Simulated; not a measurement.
# SnO2 (P4_2/mnm): the host for defect calculations, part 3 of 3

Aim: the runs on the perfect crystal SnO2 (P4_2/mnm) that a defect calculation needs first.

Plane-wave PAW DFT, r2SCAN; single point of the host's primitive cell on a dense mesh; PAW set soft_1 (the session's first sound run).

So far: The starting structure; Primitive cell on a dense mesh; Self-consistent run; Defect free supercell relaxed from its symmetric sites.

## 5. Defect free supercell relaxed from displaced atoms

This step: plane-wave PAW DFT, r2SCAN; relaxation of the defect-free supercell from random displacements, a test of the host's stability; PAW set soft_1.

pristine.rattled/input.yaml reads:

```yaml
crystal:
  lattice:
    - [9.5155030731, 4.7577515366, 0.0]
    - [-4.7577515366, 4.7577515366, 0.0]
    - [0.0, 0.0, 9.6020443945]
  atoms:
    - { symbol: Sn, position: [0.0, 0.5, 0.1666666667] }
    - { symbol: Sn, position: [0.3333333333, 0.1666666667, 0.1666666667] }
    - { symbol: Sn, position: [0.6666666667, 0.8333333333, 0.1666666667] }
    - { symbol: Sn, position: [0.0, 0.0, 0.0] }
    - { symbol: Sn, position: [0.3333333333, 0.6666666667, 0.0] }
    - { symbol: Sn, position: [0.6666666667, 0.3333333333, 0.0] }
    - { symbol: O, position: [0.0, 0.8059427668, 0.1666666667] }
    - { symbol: O, position: [0.3333333333, 0.4726094335, 0.1666666667] }
    - { symbol: O, position: [0.6666666667, 0.1392761001, 0.1666666667] }
    - { symbol: O, position: [0.0, 0.1940572332, 0.1666666667] }
    - { symbol: O, position: [0.3333333333, 0.8607238999, 0.1666666667] }
    - { symbol: O, position: [0.6666666667, 0.5273905665, 0.1666666667] }
    - { symbol: O, position: [0.2039618445, 0.1019809223, 0.0] }
    - { symbol: O, position: [0.5372951779, 0.7686475889, 0.0] }
    - { symbol: O, position: [0.8706285112, 0.4353142556, 0.0] }
    - { symbol: O, position: [0.1293714888, 0.5646857444, 0.0] }
    - { symbol: O, position: [0.4627048221, 0.2313524111, 0.0] }
    - { symbol: O, position: [0.7960381555, 0.8980190777, 0.0] }
    - { symbol: Sn, position: [0.0, 0.5, 0.5] }
    - { symbol: Sn, position: [0.3333333333, 0.1666666667, 0.5] }
    - { symbol: Sn, position: [0.6666666667, 0.8333333333, 0.5] }
    - { symbol: Sn, position: [0.0, 0.0, 0.3333333333] }
    - { symbol: Sn, position: [0.3333333333, 0.6666666667, 0.3333333333] }
    - { symbol: Sn, position: [0.6666666667, 0.3333333333, 0.3333333333] }
    - { symbol: O, position: [0.0, 0.8059427668, 0.5] }
    - { symbol: O, position: [0.3333333333, 0.4726094335, 0.5] }
    - { symbol: O, position: [0.6666666667, 0.1392761001, 0.5] }
    - { symbol: O, position: [0.0, 0.1940572332, 0.5] }
    - { symbol: O, position: [0.3333333333, 0.8607238999, 0.5] }
    - { symbol: O, position: [0.6666666667, 0.5273905665, 0.5] }
    - { symbol: O, position: [0.2039618445, 0.1019809223, 0.3333333333] }
    - { symbol: O, position: [0.5372951779, 0.7686475889, 0.3333333333] }
    - { symbol: O, position: [0.8706285112, 0.4353142556, 0.3333333333] }
    - { symbol: O, position: [0.1293714888, 0.5646857444, 0.3333333333] }
    - { symbol: O, position: [0.4627048221, 0.2313524111, 0.3333333333] }
    - { symbol: O, position: [0.7960381555, 0.8980190777, 0.3333333333] }
    - { symbol: Sn, position: [0.0, 0.5, 0.8333333333] }
    - { symbol: Sn, position: [0.3333333333, 0.1666666667, 0.8333333333] }
    - { symbol: Sn, position: [0.6666666667, 0.8333333333, 0.8333333333] }
    - { symbol: Sn, position: [0.0, 0.0, 0.6666666667] }
    - { symbol: Sn, position: [0.3333333333, 0.6666666667, 0.6666666667] }
    - { symbol: Sn, position: [0.6666666667, 0.3333333333, 0.6666666667] }
    - { symbol: O, position: [0.0, 0.8059427668, 0.8333333333] }
    - { symbol: O, position: [0.3333333333, 0.4726094335, 0.8333333333] }
    - { symbol: O, position: [0.6666666667, 0.1392761001, 0.8333333333] }
    - { symbol: O, position: [0.0, 0.1940572332, 0.8333333333] }
    - { symbol: O, position: [0.3333333333, 0.8607238999, 0.8333333333] }
    - { symbol: O, position: [0.6666666667, 0.5273905665, 0.8333333333] }
    - { symbol: O, position: [0.2039618445, 0.1019809223, 0.6666666667] }
    - { symbol: O, position: [0.5372951779, 0.7686475889, 0.6666666667] }
    - { symbol: O, position: [0.8706285112, 0.4353142556, 0.6666666667] }
    - { symbol: O, position: [0.1293714888, 0.5646857444, 0.6666666667] }
    - { symbol: O, position: [0.4627048221, 0.2313524111, 0.6666666667] }
    - { symbol: O, position: [0.7960381555, 0.8980190777, 0.6666666667] }
basis:
  ecutwfc: 500
  xc_grid: 2
hamiltonian:
  xc: r2scan
  pseudopotentials: { kind: paw, paw: { folder: soft_1 } }
kpoints:
  mp_grid: { grid: [1, 1, 1], shift: [0.25, 0.25, 0.25] }
scf:
  occupations: { method: fermi_dirac, width: 0.01 }
  max_iter: 80
output:
  forces: true
relax:
  f_tol: 0.01
  max_steps: 120
  random_displacement: { amplitude: 0.08, seed: 3021 }
checkpoint:
  write: "../pristine.rattled.run"
  compress: false
  write_wavefunctions: false
  write_every: 100000
```

The run is started by

```
dft run input.yaml --threads 4 --pin off --max-ram 15073MiB --backend cpu --events-out ev --progress --plain --runs-dir out
```

Numbers of over 12 decimals in the logs are rounded to 6 here.

The log of the run:

```text
[...]
Crystal: 54 atoms, lattice volume = 652.061 Å³
Basis set: ecut = 500 eV, 16551 PW (Γ), exchange–correlation on 160×100×144 points (8 copies of the dense FFT grid, shifted against one another)
Bands: 288, of which v1, the nominal top of the filled ones, is band 234 counted from 1 (233 counted from 0)
Symmetry: 1 space group operations
k-points: 1
[...]
SCF iter   1: F=—  HF=-129172.386386 eV  |F-HF|=—  |Δ(HF+E_count)|=         —  Δρ=8.40e-2  dr2=3.73e1  dr2_τ=4.78e0  ethr=3.10e-3  ⟨swp⟩=5.0  Hψ=1031  notcnv=0  defer=35
[...]
SCF iter   9: F=-129169.935911 eV  HF=-129169.935911 eV  |F-HF|=4.83e-8  |Δ(HF+E_count)|=   6.12e-7  Δρ=6.43e-6  dr2=2.21e-7  dr2_τ=1.58e-8  ethr=5.34e-10  ⟨swp⟩=4.0  Hψ=851  notcnv=0
SCF 1 converged in 9 iterations: F = -129169.935911 eV  dr2 = 2.21e-7
[...]
relax step   1: F+E_penalty+E_count = -129169.93591056 eV  Δ(F+E_penalty+E_count) = +0.000e0 eV  max|allowed force component| = 3.736e0 eV/Å  Δτ_max = 0.0000 Å  (9 SCF iters, dr2 threshold 2.50e-6 eV, accepted)
[... the SCF cycles and remarks between the steps are left out from here to the last step ...]
relax step   2: F+E_penalty+E_count = -129172.62242848 eV  Δ(F+E_penalty+E_count) = -2.687e0 eV  max|allowed force component| = 1.135e0 eV/Å  Δτ_max = 0.1355 Å  (7 SCF iters, dr2 threshold 1.00e-4 eV, accepted)
relax step   3: F+E_penalty+E_count = -129173.15557651 eV  Δ(F+E_penalty+E_count) = -5.331e-1 eV  max|allowed force component| = 2.716e-2 eV/Å  Δτ_max = 0.0817 Å  (6 SCF iters, dr2 threshold 8.05e-5 eV, accepted)
relax step   4: F+E_penalty+E_count = -129173.15558343 eV  Δ(F+E_penalty+E_count) = -6.924e-6 eV  max|allowed force component| = 2.641e-2 eV/Å  Δτ_max = 0.0000 Å  (4 SCF iters, accepted)
SCF iter   1: F=—  HF=-129173.155885 eV  |F-HF|=—  |Δ(HF+E_count)|=         —  Δρ=4.43e-4  dr2=6.25e-4  dr2_τ=4.34e-3  ethr=1.53e-6  ⟨swp⟩=4.0  Hψ=680  notcnv=0  defer=32
[...]
SCF iter   6: F=-129173.155992 eV  HF=-129173.155992 eV  |F-HF|=1.58e-8  |Δ(HF+E_count)|=   1.81e-8  Δρ=2.41e-6  dr2=2.28e-8  dr2_τ=2.61e-9  ethr=2.14e-11  ⟨swp⟩=4.0  Hψ=931  notcnv=0
SCF 5 converged in 6 iterations: F = -129173.155992 eV  dr2 = 2.28e-8
relax step   5: F+E_penalty+E_count = -129173.15599179 eV  Δ(F+E_penalty+E_count) = -4.084e-4 eV  max|allowed force component| = 8.289e-4 eV/Å  Δτ_max = 0.0041 Å  (6 SCF iters, accepted)
[...]
SCF iter   2: F=-129173.155992 eV  HF=-129173.155992 eV  |F-HF|=5.14e-9  |Δ(HF+E_count)|=   1.56e-8  Δρ=1.41e-6  dr2=7.70e-9  dr2_τ=3.25e-10  ethr=4.87e-12  ⟨swp⟩=3.0  Hψ=634  notcnv=0
SCF 6 converged in 2 iterations: F = -129173.155992 eV  dr2 = 7.70e-9
SCF converged after 2 iterations
Free energy (F): -129173.155992 eV
[...]
Internal energy: -129173.155992 eV  (E = F + TS)
E sigma→0 (E₀):  -129173.155992 eV
Fermi energy:    10.456490 eV
[...]
--- Forces (eV/Å), atoms counted from 1 ---
  atom   1  Sn     0.00023862     0.00005181     0.00017929
  atom   2  Sn    -0.00006030    -0.00021660    -0.00014577
  atom   3  Sn    -0.00020524    -0.00013811     0.00006457
  atom   4  Sn    -0.00005218     0.00025796     0.00019333
  atom   5  Sn     0.00017278    -0.00022405     0.00027829
  atom   6  Sn    -0.00014396    -0.00023873    -0.00007135
  atom   7  O     -0.00005192     0.00013092    -0.00028746
  atom   8  O     -0.00030611    -0.00001212    -0.00013815
  atom   9  O     -0.00014723     0.00048877    -0.00011008
  atom  10  O     -0.00030994    -0.00034661     0.00009256
  atom  11  O      0.00050126    -0.00052542     0.00028450
  atom  12  O      0.00003674     0.00039411     0.00003030
  atom  13  O     -0.00032455    -0.00055917     0.00008520
  atom  14  O     -0.00002661    -0.00025899    -0.00031163
  atom  15  O     -0.00003290     0.00006801    -0.00012556
  atom  16  O      0.00049002     0.00014555    -0.00013822
  atom  17  O      0.00020183    -0.00016590     0.00028095
  atom  18  O      0.00005629     0.00022926     0.00019711
  atom  19  Sn     0.00012140     0.00001867     0.00003374
  atom  20  Sn     0.00017483    -0.00018841    -0.00002265
  atom  21  Sn     0.00010693     0.00006981    -0.00007586
  atom  22  Sn     0.00012718    -0.00008720    -0.00002194
  atom  23  Sn    -0.00030707    -0.00020219     0.00000005
  atom  24  Sn     0.00004736     0.00003578    -0.00014595
  atom  25  O     -0.00019364     0.00021085    -0.00001590
  atom  26  O     -0.00005110    -0.00022502    -0.00013439
  atom  27  O     -0.00045746     0.00082150    -0.00010908
  atom  28  O      0.00011497    -0.00031136    -0.00002790
  atom  29  O      0.00025215    -0.00048010    -0.00009564
  atom  30  O      0.00011790     0.00035604     0.00001653
  atom  31  O      0.00003705     0.00014030     0.00000939
  atom  32  O     -0.00026417    -0.00014432    -0.00007384
  atom  33  O     -0.00052445    -0.00024358     0.00023707
  atom  34  O      0.00004730     0.00028203    -0.00023677
  atom  35  O      0.00062066     0.00031670    -0.00008914
  atom  36  O      0.00001698    -0.00001271    -0.00010298
  atom  37  Sn     0.00020002     0.00011297    -0.00011660
  atom  38  Sn     0.00022583     0.00007876    -0.00005019
  atom  39  Sn     0.00009128    -0.00001305    -0.00009531
  atom  40  Sn    -0.00013163     0.00007682    -0.00000566
  atom  41  Sn     0.00031827     0.00002296     0.00021361
  atom  42  Sn    -0.00026757     0.00015697    -0.00006137
  atom  43  O     -0.00018878     0.00013657    -0.00028071
  atom  44  O     -0.00023540    -0.00038245    -0.00001768
  atom  45  O     -0.00032587     0.00056373    -0.00019907
  atom  46  O     -0.00048616    -0.00040496    -0.00016494
  atom  47  O      0.00047076    -0.00033755    -0.00002591
  atom  48  O      0.00010110     0.00010509     0.00019213
  atom  49  O      0.00020266     0.00026064     0.00028175
  atom  50  O     -0.00041459    -0.00047868     0.00049837
  atom  51  O     -0.00043962    -0.00011434    -0.00024145
  atom  52  O      0.00024900     0.00021585    -0.00016541
  atom  53  O      0.00073278     0.00067923    -0.00038542
  atom  54  O     -0.00016288    -0.00015931    -0.00009312
  max |Σ_I F_I| component: 1.21e-3 eV/Å
--- Relaxed structure (5 steps of the walk, 5 accepted, 0 SCFs on fresh bases) ---
  F+E_penalty+E_count = -129173.15599179 eV   max|allowed force component| = 8.289e-4 eV/Å
  atoms:
    - { symbol: Sn, position: [0.000438, 0.500464, 0.166270] }
    - { symbol: Sn, position: [0.333774, 0.167153, 0.166270] }
    - { symbol: Sn, position: [0.667106, 0.833788, 0.166270] }
    - { symbol: Sn, position: [0.000438, 0.000457, -0.000396] }
    - { symbol: Sn, position: [0.333770, 0.667151, -0.000400] }
    - { symbol: Sn, position: [0.667105, 0.333792, -0.000395] }
    - { symbol: O, position: [0.000153, 0.806258, 0.166270] }
    - { symbol: O, position: [0.333488, 0.472943, 0.166262] }
    - { symbol: O, position: [0.666810, 0.139578, 0.166267] }
    - { symbol: O, position: [0.000725, 0.194669, 0.166273] }
    - { symbol: O, position: [0.334058, 0.861357, 0.166272] }
    - { symbol: O, position: [0.667391, 0.527994, 0.166277] }
    - { symbol: O, position: [0.204418, 0.102067, -0.000400] }
    - { symbol: O, position: [0.537746, 0.768712, -0.000398] }
    - { symbol: O, position: [0.871079, 0.435371, -0.000399] }
    - { symbol: O, position: [0.129793, 0.565560, -0.000391] }
    - { symbol: O, position: [0.463129, 0.232240, -0.000396] }
    - { symbol: O, position: [0.796459, 0.898868, -0.000394] }
    - { symbol: Sn, position: [0.000437, 0.500462, 0.499604] }
    - { symbol: Sn, position: [0.333768, 0.167151, 0.499603] }
    - { symbol: Sn, position: [0.667104, 0.833783, 0.499604] }
    - { symbol: Sn, position: [0.000437, 0.000469, 0.332938] }
    - { symbol: Sn, position: [0.333774, 0.667147, 0.332934] }
    - { symbol: Sn, position: [0.667103, 0.333786, 0.332939] }
    - { symbol: O, position: [0.000152, 0.806256, 0.499598] }
    - { symbol: O, position: [0.333487, 0.472944, 0.499599] }
    - { symbol: O, position: [0.666810, 0.139571, 0.499599] }
    - { symbol: O, position: [0.000718, 0.194667, 0.499611] }
    - { symbol: O, position: [0.334059, 0.861357, 0.499605] }
    - { symbol: O, position: [0.667391, 0.527989, 0.499611] }
    - { symbol: O, position: [0.204413, 0.102059, 0.332931] }
    - { symbol: O, position: [0.537749, 0.768701, 0.332932] }
    - { symbol: O, position: [0.871082, 0.435366, 0.332930] }
    - { symbol: O, position: [0.129796, 0.565542, 0.332943] }
    - { symbol: O, position: [0.463125, 0.232236, 0.332943] }
    - { symbol: O, position: [0.796461, 0.898876, 0.332943] }
    - { symbol: Sn, position: [0.000436, 0.500458, 0.832938] }
    - { symbol: Sn, position: [0.333766, 0.167151, 0.832936] }
    - { symbol: Sn, position: [0.667100, 0.833784, 0.832937] }
    - { symbol: Sn, position: [0.000435, 0.000459, 0.666271] }
    - { symbol: Sn, position: [0.333768, 0.667152, 0.666267] }
    - { symbol: Sn, position: [0.667101, 0.333778, 0.666272] }
    - { symbol: O, position: [0.000156, 0.806255, 0.832934] }
    - { symbol: O, position: [0.333492, 0.472950, 0.832928] }
    - { symbol: O, position: [0.666814, 0.139576, 0.832935] }
    - { symbol: O, position: [0.000732, 0.194669, 0.832946] }
    - { symbol: O, position: [0.334052, 0.861356, 0.832940] }
    - { symbol: O, position: [0.667393, 0.527995, 0.832939] }
    - { symbol: O, position: [0.204410, 0.102056, 0.666262] }
    - { symbol: O, position: [0.537748, 0.768711, 0.666262] }
    - { symbol: O, position: [0.871080, 0.435363, 0.666268] }
    - { symbol: O, position: [0.129793, 0.565551, 0.666275] }
    - { symbol: O, position: [0.463121, 0.232224, 0.666277] }
    - { symbol: O, position: [0.796461, 0.898875, 0.666277] }
```

The job ended after 60 s (4 threads of Arm Neoverse V2, shared host; peak memory 1.6 GiB).

The steps of the relaxation:

```tsv
step	energy less that of the first step (eV)	largest force component (eV/Å)
1	0.0000	3.7355
2	-2.6865	1.1352
3	-3.2197	0.0272
4	-3.2197	0.0264
5	-3.2201	0.0008
```

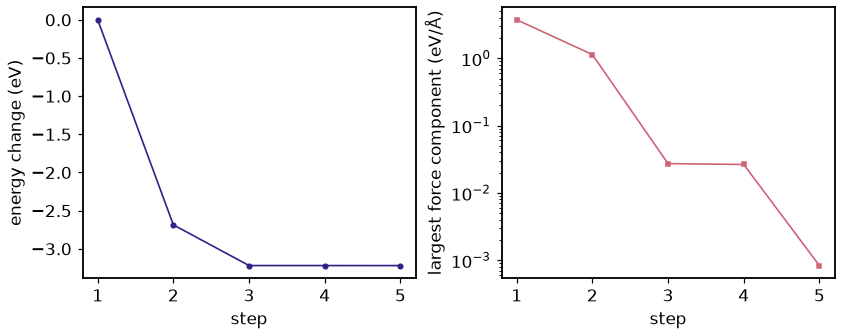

Energy and largest force along the relaxation.

The relaxation ends 60 meV an atom lower than the displaced start, with a largest force component of 8.3e-4 eV/Å.

## 6. Summary of results

| Item | Value |
| --- | --- |
| supercell relaxed in its symmetry less the displaced and relaxed one | 0.000 eV |
| energy an atom at one point at (¼, ¼, ¼) less that on the dense mesh | -0.001 eV |

Step 5: The energy fell by 3.220 eV from the randomly displaced start; the atoms end within 0.005 Å of the sites as typed, once the mean shift is taken out. The displaced cell ends within 0.01 eV of the symmetric one relaxed in its symmetry, so no lower structure shows in this supercell. All at zero temperature.

[Logs are printed without paths, hosts, clocks, repeated set-up lines and the standing remarks that a program may print on its own settings, such as how far it seeks lower states.]

[Hosts, paths, dates, database ids (printed as entryN), source tags and the programs' standing remarks are cut or masked in the printed files.]

[Runs of the host that timed out are not shown.]

[For some hosts the program warned that the k-mesh of the response run may be too coarse for force constants and the static dielectric constant; such warnings are not always shown.]

[The program warned that the k-mesh of a response run behind this text may be too coarse: force constants, and the static dielectric constant and all else formed from them, are not shown converged.]
